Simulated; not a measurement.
# Charge states of Au_Al in AlN

Au on an Al site (Au_Al) in AlN (P6₃mc), in a supercell of 72 atoms. The energies are r²SCAN results of an electronic-structure code. Formation energies are given with chemical potentials of the pure elements. For Al that is the Al-rich limit. Other conditions shift all charge states alike, by an amount that depends on the compounds of Au too. The solid line is the lowest formation energy, dotted lines continue each charge state, and the slope is the charge.

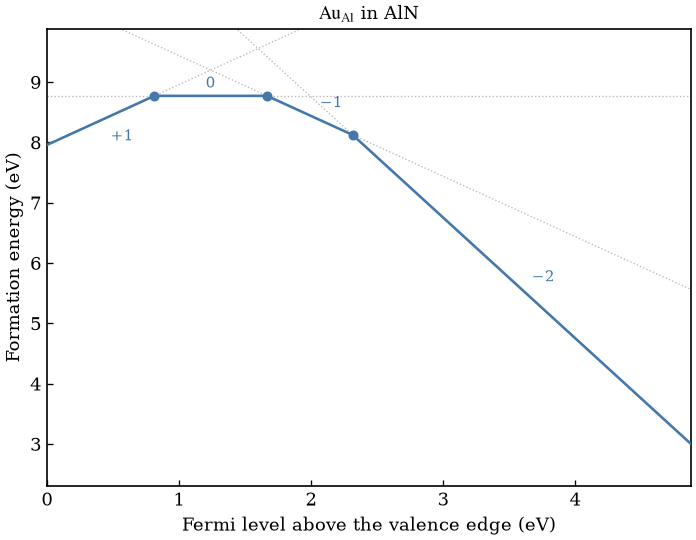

**Which charge state is the lowest with the Fermi level 2.0 eV above the valence edge, and what does the defect cost there?** −1, at 8.44 eV.

**Where is the level ε(0/−1)?** 1.67 eV above the valence edge, which is 3.21 eV below the conduction edge.

Charge states from +1 to −2 were run. The corrections for finite cell size reach 0.58 eV. The gap is 4.88 eV in r²SCAN, as a rule still less than the measured one. The chemical potential of Au is that of the pure element; where a compound with the host's elements holds it more firmly, the true limit is lower, which raises all these energies alike and leaves the levels alone.

Unless a measurement is named, the values are calculated.

Measured cost of this study's runs, whether or not they are used above, all on 4 threads of Arm Neoverse V2, shared host:

| run | level | formula | atoms | charge | k-mesh | cutoff | runs | wall time |
| --- | --- | --- | --- | --- | --- | --- | --- | --- |
| relaxation of atoms | r2SCAN | Al35AuN36 | 72 | -2 | 1×1×1 | 500 eV | 1 | 92 s |
| relaxation of atoms | r2SCAN, spin-polarised | Al35AuN36 | 72 | -1 | 1×1×1 | 500 eV | 1 | 5.5 min |
| relaxation of atoms | r2SCAN | Al35AuN36 | 72 | 0 | 1×1×1 | 500 eV | 1 | 2.5 min |
| relaxation of atoms | r2SCAN, spin-polarised | Al35AuN36 | 72 | 0 | 1×1×1 | 500 eV | 1 | 3 min |
| relaxation of atoms | r2SCAN, spin-polarised | Al35AuN36 | 72 | +1 | 1×1×1 | 500 eV | 2 | 2.4 to 5.7 min each |
| relaxation of atoms and bands | r2SCAN | AlN | 8 | 0 | 3×3×1 | 500 eV | 1 | 9.2 s |
| SCF, from a saved state | r2SCAN | Al35AuN36 | 72 | -2 | 2×2×2 | 500 eV | 1 | 69 s |
| SCF, from a saved state | r2SCAN | Al35AuN36 | 72 | 0 | 2×2×2 | 500 eV | 5 | 66 s to 1.7 min each |
| SCF and fields at the nuclei, from a saved state | r2SCAN, spin-polarised | Al35AuN36 | 72 | -1 | 2×2×2 | 500 eV | 1 | 2.8 min |
| SCF and fields at the nuclei, from a saved state | r2SCAN, spin-polarised | Al35AuN36 | 72 | 0 | 2×2×2 | 500 eV | 1 | 3.4 min |
| SCF and fields at the nuclei, from a saved state | r2SCAN, spin-polarised | Al35AuN36 | 72 | +1 | 2×2×2 | 500 eV | 2 | 2.8 to 4.5 min each |
| SCF and bands | r2SCAN | AlN | 8 | 0 | 6×6×2 | 500 eV | 1 | 6.5 s |
| place-levels (post-processing) | r2SCAN | Al35AuN36 | 72 | 0 | – | – | 1 | 0.58 s |

Each time is that of one step. Some steps read the files of earlier runs, which need not all be listed here.
